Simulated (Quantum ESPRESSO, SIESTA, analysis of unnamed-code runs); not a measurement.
# Where As_Al puts its levels in AlAs (F-43m) (SIESTA)

Question: at which Fermi levels does As_Al in AlAs (F-43m) change its charge? Model: a cell of 54 host atoms with 1 Al taken out and 1 As put in.

Calculated with SIESTA 5.4.2; SIESTA numerical-orbital DFT, PBEsol, DZP basis, PseudoDojo 0.4.1 potentials converted to PSML; charged supercells in a uniform background, point-charge correction with alignment at far sites.

### 1. The starting structure

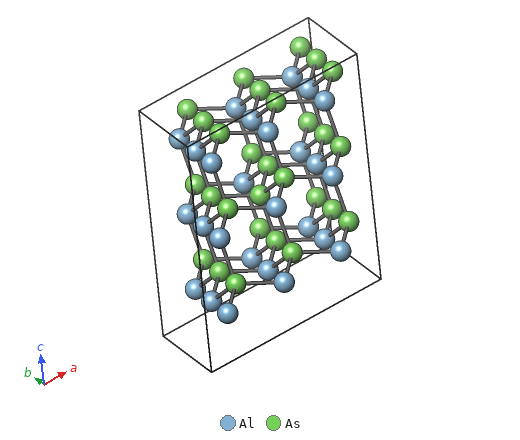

The starting structure, seen slightly off an axis (aluminium light blue, arsenic green).

The cell holds 54 atoms: 26 Al and 28 As. Its edges and angles: a = 12.091 Å, b = 12.091 Å, c = 12.091 Å, α = 59.9°, β = 59.9°, γ = 59.9°. It derives from AlAs (space group F-43m). Nearest the centre at fractional (0.333, 0.667, 0.667): As35 at 0.00 Å, As18 at 2.47 Å, As34 at 2.47 Å, As30 at 2.47 Å, As36 at 2.47 Å, Al21 at 4.03 Å, Al5 at 4.03 Å, Al25 at 4.03 Å.

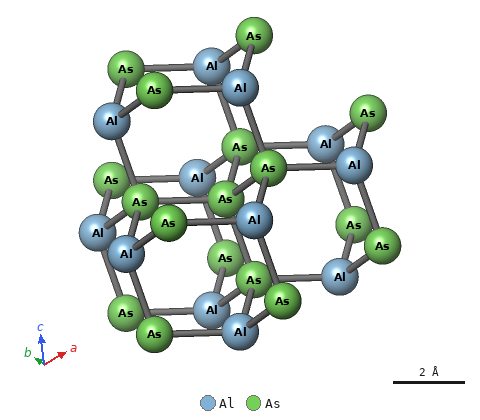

The atoms within 5 Å of the centre.

As a file:

```xyz
54
Lattice="0.0079 8.5500 8.5500 8.5500 0.0079 8.5500 8.5500 8.5500 0.0079" Properties=species:S:1:pos:R:3 pbc="T T T"
Al    0.0004    0.0004    0.0004
As    1.4252    1.4252    1.4252
Al    2.8504    2.8504    0.0030
As    4.2752    4.2752    1.4278
Al    5.7004    5.7004    0.0056
As    7.1252    7.1252    1.4305
Al    2.8504    0.0030    2.8504
As    4.2752    1.4278    4.2752
Al    5.7004    2.8530    2.8530
As    7.1252    4.2778    4.2778
Al    8.5503    5.7030    2.8556
As    9.9752    7.1278    4.2805
Al    5.7004    0.0056    5.7004
As    7.1252    1.4305    7.1252
Al    8.5503    2.8556    5.7030
As    9.9752    4.2805    7.1278
Al   11.4003    5.7056    5.7056
As   12.8252    7.1304    7.1304
Al    0.0030    2.8504    2.8504
As    1.4278    4.2752    4.2752
Al    2.8530    5.7004    2.8530
As    4.2778    7.1252    4.2778
Al    5.7030    8.5503    2.8556
As    7.1278    9.9752    4.2805
Al    2.8530    2.8530    5.7004
As    4.2778    4.2778    7.1252
Al    5.7030    5.7030    5.7030
As    7.1278    7.1278    7.1278
Al    8.5530    8.5530    5.7056
As    9.9778    9.9778    7.1304
Al    5.7030    2.8556    8.5503
As    7.1278    4.2805    9.9752
Al    8.5530    5.7056    8.5530
As    9.9778    7.1304    9.9778
As   11.4029    8.5556    8.5556
As   12.8278    9.9804    9.9804
Al    0.0056    5.7004    5.7004
As    1.4305    7.1252    7.1252
Al    2.8556    8.5503    5.7030
As    4.2805    9.9752    7.1278
Al    5.7056   11.4003    5.7056
As    7.1304   12.8252    7.1304
Al    2.8556    5.7030    8.5503
As    4.2805    7.1278    9.9752
Al    5.7056    8.5530    8.5530
As    7.1304    9.9778    9.9778
Al    8.5556   11.4029    8.5556
As    9.9804   12.8278    9.9804
Al    5.7056    5.7056   11.4003
As    7.1304    7.1304   12.8252
Al    8.5556    8.5556   11.4029
As    9.9804    9.9804   12.8278
Al   11.4056   11.4056   11.4056
As   12.8304   12.8304   12.8304
```

The host's dielectric constants go in as inputs: 10.53 for the electrons alone, 12.59 with the ions, from a response run on this crystal (DFPT, PBEsol, Quantum ESPRESSO) at that run's own cell.

The cell's shortest repeat is 12.1 Å.

The primitive cell was relaxed at this level beforehand, to 46.23 Å³.

The defect-free supercell was relaxed beforehand, from displaced atoms: they ended at most 0.01 Å from the sites they started about, so the symmetric structure holds.

### 2. Band edges

Levels are counted from the valence top, which comes from the unit cell, dense mesh; the energy of the host comes from the defect-free supercell at the defects' own k-points, so that the host's part of the sampling error cancels.

host.fdf reads:

```
SystemName                      AlAs
SystemLabel                     host
NumberOfSpecies                 2
NumberOfAtoms                   2
%block ChemicalSpeciesLabel
  1   13 Al
  2   33 As
%endblock ChemicalSpeciesLabel
LatticeConstant                 1.0 Ang
%block LatticeVectors
     0.002620000     2.849984000     2.849984000
     2.849984000     0.002620000     2.849984000
     2.849984000     2.849984000     0.002620000
%endblock LatticeVectors
AtomicCoordinatesFormat         Fractional
%block AtomicCoordinatesAndAtomicSpecies
     0.000068741     0.000068741     0.000068741  1
     0.249926875     0.249926875     0.249926875  2
%endblock AtomicCoordinatesAndAtomicSpecies
%block kgrid.MonkhorstPack
   10   0   0  0.00
    0  10   0  0.00
    0   0  10  0.00
%endblock kgrid.MonkhorstPack
XC.Functional                   GGA
XC.Authors                      PBEsol
PAO.BasisSize                   DZP
PAO.EnergyShift                 0.005 Ry
Mesh.Cutoff                     300 Ry
OccupationFunction              FD
ElectronicTemperature           0.01 eV
MaxSCFIterations                150
SCF.MustConverge                true
SCF.Mixer.Method                Pulay
SCF.Mixer.Weight                0.2
SCF.Mixer.History               10
SCF.DM.Tolerance                1.0e-4
SCF.H.Tolerance                 1.0e-3 eV
WriteForces                     true
Charge.Mulliken                 end
```

Command:

```
$ OMP_NUM_THREADS=1 siesta host.fdf > host.out
```

The program printed:

```text
Version         : 5.4.2

                           ***********************
                           *  WELCOME TO SIESTA  *
                           ***********************

[...]
reinit: Reading from file host.fdf

reinit: -----------------------------------------------------------------------
reinit: System Name: AlAs
reinit: -----------------------------------------------------------------------
reinit: System Label: host
reinit: -----------------------------------------------------------------------

initatom: Reading input for the pseudopotentials and atomic orbitals ----------
Species number:   1 Atomic number:   13 Label: Al
Species number:   2 Atomic number:   33 Label: As

[... pseudopotential checks and orbital generation ...]

prinput: Basis input

PAO.BasisType split

%block ChemicalSpeciesLabel
    1   13 Al                      # Species index, atomic number, species label
    2   33 As                      # Species index, atomic number, species label
%endblock ChemicalSpeciesLabel

%block PAO.Basis                 # Define Basis set
# WARNING: This information might be incomplete!
[...]
(Free)E + p*V (eV/cell)    -2945.8793
Target enthalpy (eV/cell)    -2945.8670
[...]
siesta: Final energy (eV):
siesta:  Band Struct. =    -477.781106
siesta:       Kinetic =    2094.732736
siesta:       Hartree =    1025.460157
siesta:         Exch. =    -629.533925
siesta:         Corr. =     -39.760155
siesta:   Exch.-corr. =    -669.294080
siesta:  Ion-electron =   -4159.135716
siesta:       Ion-ion =   -1237.630123
siesta:         Total =   -2945.867026
siesta:         Fermi =      -4.866409
[...]
siesta: Stress tensor (static) (eV/Ang**3):
siesta:     0.000267   -0.000277   -0.000277
siesta:    -0.000277    0.000267   -0.000277
siesta:    -0.000277   -0.000277    0.000267
[...]
siesta: Cell volume =         46.233628 Ang**3
[...]
siesta: Pressure (static):
siesta:                Solid            Molecule  Units
siesta:          -0.00000290         -0.00000292  Ry/Bohr**3
siesta:          -0.00026654         -0.00026794  eV/Ang**3
siesta:          -0.42704974         -0.42929517  kBar
[...]
mulliken: Qtot =       18.000

Mulliken Atomic Populations:
Atom #   charge [q] valence [e]  Species
     1    -0.460703    3.460703  Al
     2     0.460703   14.539297  As
 Total     0.000000

Job completed
```

The job ended after 31 s (1 MPI rank of Arm Neoverse N1, shared host; peak memory 0.21 GiB).

The gap at this level is 1.52 eV.

Test of the sampling: at one point at (¼, ¼, ¼) the host's energy lies 98 meV an atom above its value on the primitive cell's dense mesh, too far, so all defect runs take a 2×2×2 mesh.

(Continued in part 2 of 3.)

[Logs are printed without paths, hosts, clocks, repeated set-up lines and the standing remarks that a program may print on its own settings, such as how far it seeks lower states.]

[Hosts, paths, dates, database ids (printed as entryN), source tags and the programs' standing remarks are cut or masked in the printed files.]

[For some hosts the program warned that the k-mesh of the response run may be too coarse for force constants and the static dielectric constant; such warnings are not shown here.]

[Charge tables in the logs are Mulliken or Hirshfeld populations, whose sizes and signs can differ; where basis functions stand at a vacancy, SIESTA counts their charge against the missing atom's valence.]

[In relaxation paths of CP2K, step 0 can be the structure after the first move, since the trajectory file begins there, and the last row can be the final structure solved once more.]

[This study's Quantum ESPRESSO runs used version 7.5.]
